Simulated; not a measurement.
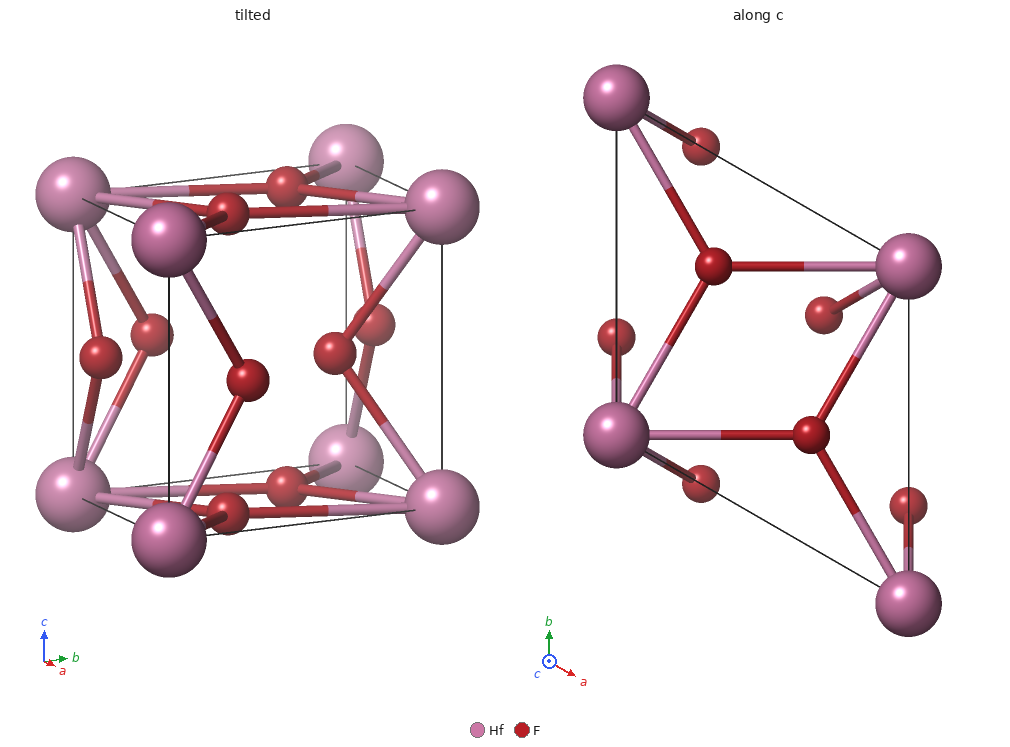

An orthographic ball-and-stick view of the structure, slightly off an axis and along the c axis. One conventional unit cell is outlined, and atoms on its boundary appear in each equivalent place. Cell: a = 4.46 Å, b = 4.46 Å, c = 3.52 Å, α = 90.00°, β = 90.00°, γ = 120.00°.

Its origin is a structure type filled with these elements by a generator (whether the compound takes this form wasn't checked). Earlier steps of the study may have refined or changed the cell and positions. It went into a calculation with the program.

Question: State composition, symmetry and coordination.

Answer: Formula: HfF5. Its lattice is primitive hexagonal, its space group P-62m (No. 189). The cell comprises 1 formula unit: 1 Hf, 5 F. The Hf atoms are each bonded to twelve F in a distorted anticuboctahedral arrangement at about 2.2 to 2.6 Å. F takes two kinds of site: 3g with two Hf in a bent arrangement at about 2.2 Å; 2c with three Hf in a trigonal planar arrangement at about 2.6 Å. Not all metal-metal contacts are counted. The bonds build a three-dimensional framework.

Method used: DFT PBE, scalar-relativistic, plane waves, PAW. It ran with 420 eV cutoff, a 12×12×10 grid in reciprocal space, Gaussian smearing of 0.1 eV, no spin polarisation.

Question: Predict the gap.

Answer: A metal: bands cross the Fermi level.

Question: Predict the Bader charges.

Answer: Hf +2.89 e; F -0.60 to -0.55 e.

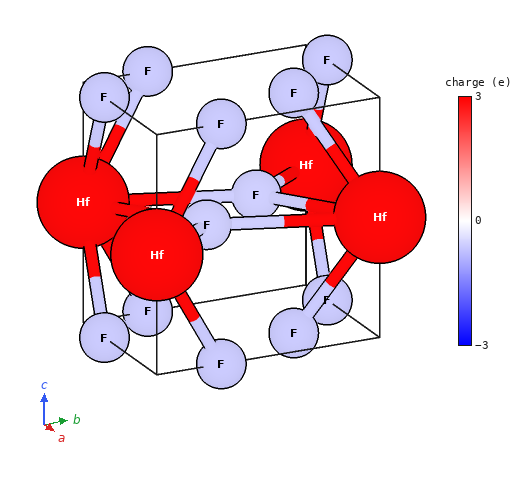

The atoms coloured by those charges. The run's cell of 6 atoms is drawn, so axes and origin can differ from the first picture.

Question: Is this an equilibrium geometry for the method given?

Answer: Yes. All forces vanish to within 0.01 eV/Å. The pressure is 0.0 GPa, close to zero.

Run time: the PBE single point behind this (6 atoms in its input) took 2.4 min on one thread of Intel Xeon Platinum 8259CL (Skylake/Cascade Lake), with a peak memory of 0.64 GiB. Command: `dft run input.yaml --threads 1 --pin off --max-ram 2560MiB --backend cpu --events-out ev --progress --plain --runs-dir out`. The host was shared with other jobs. The program was a development build.
